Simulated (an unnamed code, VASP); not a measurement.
# Cross-check of BiTeBr between VASP and the unnamed code

One calculation is typed for both programs; each brings its own data sets and cutoff. How far apart do they land?

Calculated with the unnamed code; plane waves, with VASP 6.6.1 beside it; relaxation of cell and atoms at r2SCAN and zone-centre phonons at r2SCAN.

### Step 1. The starting structure

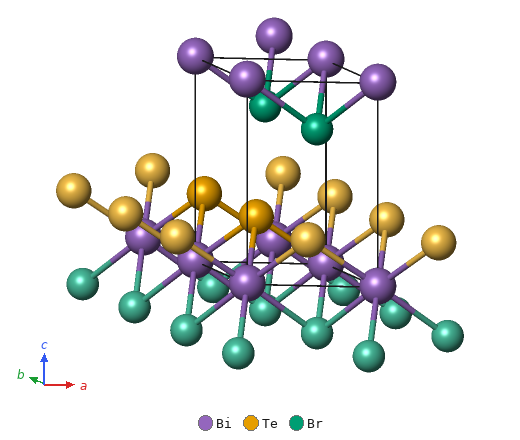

The cell as given, slightly off an axis (bismuth purple, tellurium orange, bromine teal). 1×2×1 cells are drawn. Some periodic images of atoms are drawn too.

### Step 2. The unnamed code: relaxation of cell and atoms, r2SCAN

The unnamed code runs on its default PAW (the set named soft_2) files.

The relaxed volume is the usual yardstick between codes: its relative difference is about their pressure difference at one cell divided by the bulk modulus.

Input file input.yaml:

```yaml
crystal:
  lattice:
    - [4.3096251506, 0.0, 0.0]
    - [-2.1548125753, 3.7322448612, 0.0]
    - [0.0, 0.0, 6.80777322]
  atoms:
    - { symbol: Bi, position: [0.0, 0.0, 0.00614795] }
    - { symbol: Te, position: [0.3333333333, 0.6666666667, 0.26093199] }
    - { symbol: Br, position: [0.6666666667, 0.3333333333, 0.73292006] }
hamiltonian:
  xc: r2scan
  pseudopotentials: { kind: paw }
kpoints:
  mp_grid: { grid: [6, 6, 4] }
scf:
  occupations: { method: gaussian, width: 0.03 }
relax:
  f_tol: 0.01
  max_steps: 60
  cell: { stress_tol: 0.05 }
output:
  forces: true
  stress: true
  write_density: true
  write_potential: true
  elf: true
  volumetric_format: npy
```

Run with:

```sh
> dft run input.yaml --threads 4 --pin off --max-ram 9216MiB --backend cpu --events-out ev --progress --plain --runs-dir out
```

Numbers of over 12 decimals in the logs are rounded to 6 here.

The program printed:

```text
Engine: dft, aarch64-unknown-linux-gnu
Pseudopotentials: kind: paw
Pseudopotential: Bi, paw, valence charge 15, recommended cutoff 500 eV (meta_gga), Bi.paw
Pseudopotential: Te, paw, valence charge 16, recommended cutoff 500 eV (meta_gga), Te.paw
Pseudopotential: Br, paw, valence charge 7, recommended cutoff 500 eV (meta_gga), Br.paw
Functional definition: r2SCAN
  parameter k0 = 0.174
  parameter k1 = 0.065
  parameter a1 = 4.9479
  exchange = r2scan_x(k0 = k0, k1 = k1, a1 = a1)
  correlation = r2scan_c
Crystal: 3 atoms, lattice volume = 109.500 Å³
Basis set: ecut = 500 eV, 2791 PW (Γ), exchange–correlation on 128×128×200 points (64 copies of the dense FFT grid, shifted against one another)
Bands: 23, of which v1, the nominal top of the filled ones, is band 19 counted from 1 (18 counted from 0)
Symmetry: 6 space group operations
Space group: P3m1 (ITA 156), of the structure as read, at distance tolerance 4.8e-5 Å
k-points: 24 of 144 (time reversal used)
Non-local potential: Bi, projectors of the file, l = 0: 2, l = 1: 2, l = 2: 2, l = 3: 2
Non-local potential: Te, projectors of the file, l = 0: 2, l = 1: 2, l = 2: 2, l = 3: 2
Non-local potential: Br, projectors of the file, l = 0: 2, l = 1: 2, l = 2: 2
PAW form: soft (Blöchl's): semilocal exchange-correlation on the pseudo side does not see the compensation charge
PAW frozen core: Bi, regenerated for the run's functional (the file was generated under x = pbe(κ = 0.804, μ = 0.219515), c = pbe(β = 0.066725))
PAW frozen core: Te, regenerated for the run's functional (the file was generated under x = pbe(κ = 0.804, μ = 0.219515), c = pbe(β = 0.066725))
PAW frozen core: Br, regenerated for the run's functional (the file was generated under x = pbe(κ = 0.804, μ = 0.219515), c = pbe(β = 0.066725))
PAW one-centre angular grid: Bi, 590 points (default); XC on 160 Gauss nodes
PAW one-centre angular grid: Te, 590 points (default); XC on 160 Gauss nodes
PAW one-centre angular grid: Br, 302 points (default); XC on 160 Gauss nodes
Initial density: superposition of atomic densities (neutral atoms: chi_scale 0, normalization atom), corrected by the library's trained network
Initial wavefunctions: pseudopotential atomic-orbital guess
Functional: x = r2scan, c = r2scan; τ floored in thin density (d = 2e-4 eV/Å³)
SCF iter   1: F=—  HF=-22200.413622 eV  |F-HF|=—  |Δ(HF+E_count)|=         —  Δρ=3.72e-3  dr2=3.51e-2  dr2_τ=6.13e-3  ethr=1.77e-3  ⟨swp⟩=7.8  Hψ=3054  notcnv=0
preconditioner: auto → Resta (q_TF=auto, 2.287 Å⁻¹)  ε∞=3.6  [insulator: Δε(μ)=1.585 eV  Ē_g=9.337 eV  σ=0.030 eV  W_gap=1.00  n_scr=22 (ndim 8)  ℏωp=15.1 eV  f_vac=0.072  D(μ)=0.00/eV (n_scr^D=0)  ε∞_Penn≈3.6]
SCF iter   2: F=—  HF=-22200.417645 eV  |F-HF|=—  |Δ(HF+E_count)|=   4.02e-3  Δρ=1.80e-3  dr2=5.83e-3  dr2_τ=1.78e-4  ethr=9.23e-5  ⟨swp⟩=3.1  Hψ=974  notcnv=0
SCF iter   3: F=—  HF=-22200.417772 eV  |F-HF|=—  |Δ(HF+E_count)|=   1.27e-4  Δρ=5.01e-4  dr2=2.54e-4  dr2_τ=9.20e-6  ethr=1.53e-5  ⟨swp⟩=2.2  Hψ=877  notcnv=0
SCF iter   4: F=—  HF=-22200.417871 eV  |F-HF|=—  |Δ(HF+E_count)|=   9.93e-5  Δρ=1.40e-4  dr2=4.38e-5  dr2_τ=6.53e-7  ethr=6.69e-7  ⟨swp⟩=3.0  Hψ=1080  notcnv=0
SCF iter   5: F=—  HF=-22200.417864 eV  |F-HF|=—  |Δ(HF+E_count)|=   7.28e-6  Δρ=5.07e-5  dr2=4.28e-6  dr2_τ=1.38e-7  ethr=1.15e-7  ⟨swp⟩=2.0  Hψ=1005  notcnv=0
SCF iter   6: F=—  HF=-22200.417866 eV  |F-HF|=—  |Δ(HF+E_count)|=   1.89e-6  Δρ=1.60e-5  dr2=3.32e-7  dr2_τ=1.06e-8  ethr=1.13e-8  ⟨swp⟩=2.0  Hψ=744  notcnv=0
SCF iter   7: F=-22200.417866 eV  HF=-22200.417866 eV  |F-HF|=1.03e-8  |Δ(HF+E_count)|=   2.96e-7  Δρ=3.70e-6  dr2=2.67e-8  dr2_τ=4.86e-10  ethr=2.63e-10  ⟨swp⟩=10.4  Hψ=4247  notcnv=0
SCF 1 converged in 7 iterations: F = -22200.417866 eV  dr2 = 2.67e-8
  greatest PAW one-centre occupation: 0.997 electrons in one spin orbital (limit 2), on the Te atom at site 1 (counted from 0), in its partial waves of l = 2
relax step   1: F+E_penalty+E_count = -22200.41786597 eV  Δ(F+E_penalty+E_count) = +0.000e0 eV  max|allowed force component| = 5.339e-2 eV/Å  Δτ_max = 0.0000 Å  P = +0.127 GPa  Ω = 109.500 Å³  (7 SCF iters, dr2 threshold 1.00e-7 eV, accepted)
[...]
relax step   2: F+E_penalty+E_count = -22200.41783732 eV  Δ(F+E_penalty+E_count) = +2.865e-5 eV  max|allowed force component| = 7.712e-2 eV/Å  Δτ_max = 0.0227 Å  P = +0.094 GPa  Ω = 110.730 Å³  energy of the carried Pulay correction = -1.462e-4 eV  (6 SCF iters, dr2 threshold 1.78e-7 eV, accepted)
[...]
relax step   3: F+E_penalty+E_count = -22200.41837510 eV  Δ(F+E_penalty+E_count) = -5.378e-4 eV  max|allowed force component| = 7.028e-3 eV/Å  Δτ_max = 0.0102 Å  P = +0.025 GPa  Ω = 110.395 Å³  energy of the carried Pulay correction = -1.065e-4 eV  (5 SCF iters, dr2 threshold 3.00e-7 eV, accepted)
[...]
relax step   4: F+E_penalty+E_count = -22200.41838895 eV  Δ(F+E_penalty+E_count) = -1.385e-5 eV  max|allowed force component| = 1.019e-3 eV/Å  Δτ_max = 0.0011 Å  P = +0.007 GPa  Ω = 110.487 Å³  energy of the carried Pulay correction = -1.174e-4 eV  (6 SCF iters, dr2 threshold 7.16e-9 eV, accepted)
[...]
relax step   5: F+E_penalty+E_count = -22200.41838568 eV  Δ(F+E_penalty+E_count) = +3.273e-6 eV  max|allowed force component| = 2.683e-3 eV/Å  Δτ_max = 0.0026 Å  P = -0.006 GPa  Ω = 110.643 Å³  energy of the carried Pulay correction = -1.359e-4 eV  (8 SCF iters, accepted)
[...]
relax step   6: F+E_penalty+E_count = -22200.41852146 eV  Δ(F+E_penalty+E_count) = -1.358e-4 eV  max|allowed force component| = 2.671e-3 eV/Å  Δτ_max = 0.0000 Å  P = -0.005 GPa  Ω = 110.643 Å³  stress off target by 7.12e-3 GPa  SCF on the basis re-selected at this cell (its energy is not comparable with the rows above)  (6 SCF iters)
basis re-selected at this cell: Δ(F+E_penalty+E_count) = -1.358e-4 eV, ΔP = +0.001 GPa vs the last step (what re-selecting the basis moved, of the pressure what is left beyond the Pulay correction that the steps carried, after the strain that the cell walked since its last selection, with what the two solves' SCF thresholds leave and, on support functions, any second-order correction that the steps lacked; it is no m [...]
SCF converged after 6 iterations
Free energy (F): -22200.418521 eV
Harris-Foulkes:  -22200.418521 eV  (|F-HF|=3.64e-12)
Internal energy: -22200.418521 eV  (E = F + TS)
E sigma→0 (E₀):  -22200.418521 eV
Fermi energy:    6.024275 eV
--- Per-component energies (eV) ---
  E_band       = -495.703306
  E_kinetic    = 612.821601
  E_local      = -3838.288330  (includes V_loc(G=0)·N_el)
  E_nonlocal   = 322.532728
  E_hartree    = 1731.633374
  E_xc         = -506.521082
  E_vxc        = -382.105737  (∫ρ·V_xc dr)
  E_paw        = -17644.731469  (= ΣΔE_a)
  E_vpaw       = -697.309508  (= ΣTr[D̂ρ^β])
  E_aug_tail   = -0.000327  (compensation charges beyond the density's cutoff)
  E_vtau       = 23.379512  (kinetic-family band-sum trace: ∫τ·v_τ [+ j·A + Jᵃ·Aᵃ] dr)
  E_ewald      = -2878.867224
  E_core_change = 1.002209  (= ΣΔE_core)
  E_smearing   = -0.000000  (= −TS)
  E_closure    = 0.000000  (closes the sum)
  Σ components = -22200.418521   (vs F -22200.418521, Δ=0.00e0)
--- Forces (eV/Å), atoms counted from 1 ---
  atom   1  Bi     0.00000000     0.00000000     0.00267146
  atom   2  Te     0.00000000     0.00000000    -0.00266868
  atom   3  Br    -0.00000000    -0.00000000    -0.00000126
  max |Σ_I F_I| component: 1.52e-6 eV/Å
--- Stress (GPa, compression-positive) ---
       -0.007115      -0.000000       0.000000
       -0.000000      -0.007115       0.000000
        0.000000       0.000000      -0.002123
  P = ⅓ Tr σ = -0.0055 GPa (-0.055 kbar)
--- Band table (eV; the first three rows and the last of 24) ---
  k-point 0: bands = [... 15 lower, 3.3982, 4.5761, 4.6323, 4.6323, 7.1294, 7.8795, 7.8795, 12.2009]
  k-point 1: bands = [... 15 lower, 3.3880, 4.6708, 4.6708, 4.9308, 6.9844, 7.7979, 7.7979, 12.2508]
  k-point 2: bands = [... 15 lower, 3.3783, 4.7101, 4.7101, 5.2335, 6.8151, 7.7174, 7.7174, 12.0907]
  k-point 23: bands = [... 15 lower, 1.7799, 3.9410, 4.3644, 4.7665, 7.8699, 8.7993, 9.1026, 12.8537]
--- Relaxed structure (5 steps of the walk, 5 accepted, 1 SCFs on fresh bases) ---
  F+E_penalty+E_count = -22200.41852146 eV   max|allowed force component| = 2.671e-3 eV/Å   (the final SCF, on the basis selected at the relaxed cell)
  cell:  # Å, volume = 110.6435 Å³
    - [4.318911, 0, 2.633409141049989e-18]
    - [-2.159455, 3.740286, -1.7640496317124628e-19]
    - [4.159909876446306e-18, 2.0799549382232126e-18, 6.849309]
  atoms:
    - { symbol: Bi, position: [0, 0, 0.0065671] }
    - { symbol: Te, position: [0.333333, 0.666667, 0.258656] }
    - { symbol: Br, position: [0.666667, 0.333333, 0.734777] }
```

Wall time 24 s (4 threads of Arm Neoverse V1, shared host); peak memory 0.61 GiB.

### Step 3. VASP: relaxation of cell and atoms, r2SCAN

The same cell, functional, mesh and smearing now go to VASP, with its own data sets and cutoff.

Lines of VASP's logs that name or quote its potential files are left out.

Input file INCAR:

```
SYSTEM = BiTeBr
PREC = Accurate
ENCUT = 450
EDIFF = 1E-07
NELM = 100
ISMEAR = 0
SIGMA = 0.03
LREAL = .FALSE.
ALGO = Normal
METAGGA = R2SCAN
LASPH = .TRUE.
NBANDS = 20
LORBIT = 11
LWAVE = .FALSE.
LCHARG = .FALSE.
KPAR = 2
IBRION = 2
NSW = 50
ISIF = 3
EDIFFG = -0.002
```

Input file POSCAR:

```
BiTeBr
1.0
    4.3096251506      0.0000000000      0.0000000000
   -2.1548125753      3.7322448612      0.0000000000
    0.0000000000      0.0000000000      6.8077732200
Bi Te Br
1 1 1
Direct
    0.0000000000      0.0000000000      0.0061479500
    0.3333333333      0.6666666667      0.2609319900
    0.6666666667      0.3333333333      0.7329200600
```

Input file KPOINTS:

```
Automatic mesh
0
Gamma
6 6 4
0 0 0
```

PAW data sets: Bi_d, Te and Br (PBE family, release 64).

Run with:

```sh
> mpirun -np 2 vasp_std
```

The program printed:

```text
[banner, memory and clock lines left out]
running    2 mpi-ranks, on    1 nodes
 distrk:  each k-point on    1 cores,    2 groups
 distr:  one band on    1 cores,    1 groups

 POSCAR found type information on POSCAR BiTeBr
 POSCAR found :  3 types and       3 ions
|                                                                             |
|               ----> ADVICE to this user running VASP <----                  |
|                                                                             |
|     You enforced a specific xc type in the INCAR file but a different       |
|     [... a line on the potential file left out ...]
|     I HOPE YOU KNOW WHAT YOU ARE DOING!                                     |
|                                                                             |

 LDA part: xc-table for (None), standard interpolation
 POSCAR, INCAR and KPOINTS ok, starting setup
 FFT: planning ... GRIDC
 FFT: planning ... GRID_SOFT
 FFT: planning ... GRID
 WAVECAR not read
 entering main loop
       N       E                     dE             d eps       ncg     rms          rms(c)
DAV:   1     0.126626791096E+03    0.12663E+03   -0.11945E+04   968   0.118E+03
DAV:   2    -0.842988773442E+02   -0.21093E+03   -0.20364E+03  1120   0.307E+02
DAV:   3    -0.104433474100E+03   -0.20135E+02   -0.19881E+02  1188   0.105E+02
DAV:   4    -0.105007934965E+03   -0.57446E+00   -0.57387E+00  1116   0.211E+01
DAV:   5    -0.105029676499E+03   -0.21742E-01   -0.21740E-01  1404   0.393E+00    0.470E+00
DAV:   6    -0.988272168168E+02    0.62025E+01   -0.18611E+00  1076   0.171E+01    0.387E+00
DAV:   7    -0.988377220392E+02   -0.10505E-01   -0.48637E-01  1132   0.365E+00    0.159E+00
DAV:   8    -0.988494261238E+02   -0.11704E-01   -0.51326E-02  1052   0.169E+00    0.807E-01
DAV:   9    -0.988528286759E+02   -0.34026E-02   -0.96187E-03  1136   0.815E-01    0.150E-01
DAV:  10    -0.988531686526E+02   -0.33998E-03   -0.15384E-03  1132   0.232E-01    0.895E-02
DAV:  11    -0.988532460949E+02   -0.77442E-04   -0.29750E-04  1092   0.118E-01    0.351E-02
DAV:  12    -0.988532510112E+02   -0.49163E-05   -0.31209E-05  1496   0.442E-02    0.147E-02
DAV:  13    -0.988532524310E+02   -0.14198E-05   -0.35137E-06  1104   0.160E-02    0.740E-03
DAV:  14    -0.988532524361E+02   -0.51473E-08   -0.15456E-06  1276   0.121E-02    0.383E-03
DAV:  15    -0.988532527363E+02   -0.30019E-06   -0.50086E-07  1100   0.606E-03    0.939E-04
DAV:  16    -0.988532527071E+02    0.29225E-07   -0.34657E-08   660   0.119E-03
   1 F= -.98853253E+02 E0= -.98853253E+02  d E =-.988533E+02
[... from here on, the cycles between the ionic steps are left out ...]
   2 F= -.98853511E+02 E0= -.98853511E+02  d E =-.257971E-03
   8 F= -.98853655E+02 E0= -.98853655E+02  d E =-.525674E-04
   9 F= -.98853680E+02 E0= -.98853680E+02  d E =-.775648E-04
  10 F= -.98853690E+02 E0= -.98853690E+02  d E =-.103452E-04
  11 F= -.98853707E+02 E0= -.98853707E+02  d E =-.274908E-04
  12 F= -.98853708E+02 E0= -.98853708E+02  d E =-.284735E-04
  13 F= -.98853716E+02 E0= -.98853716E+02  d E =-.726852E-05
  14 F= -.98853730E+02 E0= -.98853730E+02  d E =-.218496E-04
  15 F= -.98853727E+02 E0= -.98853727E+02  d E =-.189432E-04
  16 F= -.98853734E+02 E0= -.98853734E+02  d E =-.257864E-04
  17 F= -.98853737E+02 E0= -.98853737E+02  d E =-.275779E-05
 trial-energy change:   -0.000003  1 .order   -0.000003   -0.000003   -0.000002
 step:   1.8826(harm=  1.8826)  dis= 0.00056  next Energy=   -98.853738 (dE=-0.380E-05)
 bond charge predicted
       N       E                     dE             d eps       ncg     rms          rms(c)
DAV:   1    -0.988537375574E+02   -0.57935E-06   -0.11000E-03  1056   0.194E-01    0.146E-02
DAV:   2    -0.988537391358E+02   -0.15785E-05   -0.45989E-05  1260   0.620E-02    0.753E-03
DAV:   3    -0.988537382065E+02    0.92935E-06   -0.24360E-06  1276   0.156E-02    0.341E-03
DAV:   4    -0.988537381136E+02    0.92882E-07   -0.66112E-07  1268   0.950E-03
  18 F= -.98853738E+02 E0= -.98853738E+02  d E =-.394276E-05
 curvature:  -1.28 expect dE=-0.209E-05 dE for cont linesearch -0.972E-07
 trial: gam= 0.00000 g(F)=  0.140E-06 g(S)=  0.149E-05 ort =-0.646E-06 (trialstep = 0.101E+01)
 search vector abs. value=  0.163E-05
 reached required accuracy - stopping structural energy minimisation
```

Hardware: 2 MPI ranks of Intel Xeon 6975P-C (Granite Rapids), shared host.

Parts of OUTCAR (step 3):

```text
ion  position               nearest neighbor table
   1  0.000  0.000  0.006-   2 3.03   2 3.03   2 3.03   3 3.11   3 3.11   3 3.11
   2  0.333  0.667  0.261-   1 3.03   1 3.03   1 3.03
   3  0.667  0.333  0.733-   1 3.11   1 3.11   1 3.11

  LATTYP: Found a hexagonal cell.
 ALAT       =     4.3096251506
 C/A-ratio  =     1.5796671363

 Subroutine GETGRP returns: Found  6 space group operations
 (whereof  6 operations were pure point group operations)

The static configuration has the point symmetry C_3v.

 Found     24 irreducible k-points:

   k-points           NKPTS =     24   k-points in BZ     NKDIM =     24   number of bands    NBANDS=     20

   dimension x,y,z NGX =    30 NGY =   30 NGZ =   48
   dimension x,y,z NGXF=    60 NGYF=   60 NGZF=   96

   ENCUT  =  450.0 eV  33.07 Ry    5.75 a.u.   7.45  7.45 11.78*2*pi/ulx,y,z

   NELECT =      28.0000    total number of electrons

 k-points in reciprocal lattice and weights: Automatic mesh
   0.00000000  0.00000000  0.00000000       0.007
   0.16666667 -0.00000000  0.00000000       0.042
   0.33333333 -0.00000000  0.00000000       0.042
   0.50000000  0.00000000  0.00000000       0.021
   0.16666667  0.16666667  0.00000000       0.042
   0.33333333  0.16666667  0.00000000       0.083
   0.33333333  0.33333333  0.00000000       0.014
   0.00000000  0.00000000  0.25000000       0.014
   0.16666667 -0.00000000  0.25000000       0.042
[...]
0.33333333  0.16666667  0.50000000       0.083
   0.33333333  0.33333333  0.50000000       0.014

 average (electrostatic) potential at core
       1-114.5737       2 -95.6239       3 -66.7328

 E-fermi :   2.8741

 k-point     1 :       0.0000    0.0000    0.0000
  band No.  band energies     occupation
    ...
     10       0.8882      2.00000
     11       0.8882      2.00000
     12       2.0699      2.00000
     13       2.1235      2.00000
     14       2.1235      2.00000
     15       4.6128      0.00000
     16       5.3695      0.00000
     17       5.3695      0.00000
     18       9.6970      0.00000
     19      10.5656      0.00000
    ...

 k-point     2 :       0.1667   -0.0000    0.0000
  band No.  band energies     occupation
    ...
     10       0.5295      2.00000
     11       0.6112      2.00000
     12       1.8148      2.00000
     13       2.0066      2.00000
     14       2.4888      2.00000
     15       4.8708      0.00000
     16       5.6782      0.00000
     17       5.7065      0.00000
     18       9.3601      0.00000
     19      10.3972      0.00000
    ...

 k-point     3 :       0.3333   -0.0000    0.0000
  band No.  band energies     occupation
    ...
     10      -0.1948      2.00000
     11       0.1500      2.00000
     12       1.3048      2.00000
     13       1.8122      2.00000
     14       2.2397      2.00000
     15       5.0091      0.00000
     16       6.0192      0.00000
     17       6.6635      0.00000
     18       8.4553      0.00000
     19      10.8130      0.00000
    ...

  Total        0.0056732      0.0056732      0.0053278      0.0000000      0.0000000      0.0000000
  in kB        0.0822614      0.0822614      0.0772535      0.0000000      0.0000000      0.0000000
  external PRESSURE =       0.0805921 kB  Pullay stress =       0.0000000 kB

  energy-cutoff  :      450.00
  volume of cell :      110.49
      direct lattice vectors                 reciprocal lattice vectors
     4.317700439 -0.000000000 -0.000000000     0.231604766  0.133717074 -0.000000000
    -2.158850219  3.739238266  0.000000000     0.000000000  0.267434148  0.000000000
     0.000000000 -0.000000000  6.843947193    -0.000000000 -0.000000000  0.146114511

 POSITION                                       TOTAL-FORCE (eV/Angst)
 -----------------------------------------------------------------------------------
      0.00000     -0.00000      0.04430        -0.000000      0.000000     -0.000669
     -0.00000      2.49283      1.77340         0.000000     -0.000000      0.001390
      2.15885      1.24641      5.02625        -0.000000      0.000000     -0.000720
 -----------------------------------------------------------------------------------
    total drift:                                0.000000      0.000000      0.001878

  FREE ENERGIE OF THE ION-ELECTRON SYSTEM (eV)
  ---------------------------------------------------
  free  energy   TOTEN  =       -98.8537381136 eV

  energy  without entropy=      -98.8537381136  energy(sigma->0) =      -98.85373811

 reached required accuracy - stopping structural energy minimisation

 total charge
# of ion       s       p       d       tot
------------------------------------------
    1        1.593   1.043   9.943  12.579
    2        1.399   1.968   0.021   3.389
    3        1.614   3.248   0.011   4.873
--------------------------------------------------
tot          4.607   6.259   9.975  20.840

[... 3 further parts left out ...]
```

### Step 4. Side by side

Known differences besides the PAW data sets themselves: VASP keeps PBE cores, the unnamed code makes them for the functional; both relaxations stop at a tolerance, which leaves soft axes loose, and VASP keeps its plane-wave basis; the data sets hold 38 valence electrons in the unnamed code (default PAW (the set named soft_2) files) and 28 in VASP; the cutoff is 500 eV in the unnamed code and 450 eV in VASP; the unnamed code adds a Pulay correction to the stress that steers its cell, VASP none. Total energies have different zeros and are not compared.

Compared:

```
                                         quantity  unnamed   VASP  difference
                                      volume (Å³)  110.64  110.49     +0.13 %
edge a after relaxation, in the typed setting (Å)   4.319   4.318     +0.03 %
edge c after relaxation, in the typed setting (Å)   6.849   6.844     +0.08 %
```

The walks stopped with -0.01 GPa left in the unnamed code and 0.01 GPa in VASP; each walk ends within a tolerance, so the volume difference is uncertain by about these residues over the bulk modulus, most in soft cells.

(Part 1 of 2 ends here.)

[Lines on the potential files, build, host, timing and source positions are cut from VASP's logs without a mark.]

[Logs are printed without paths, hosts, clocks, repeated set-up lines and the standing remarks that a program may print on its own settings, such as how far it seeks lower states.]

[Hosts, paths, dates, database ids (printed as entryN), source tags and the programs' standing remarks are cut or masked in the printed files.]
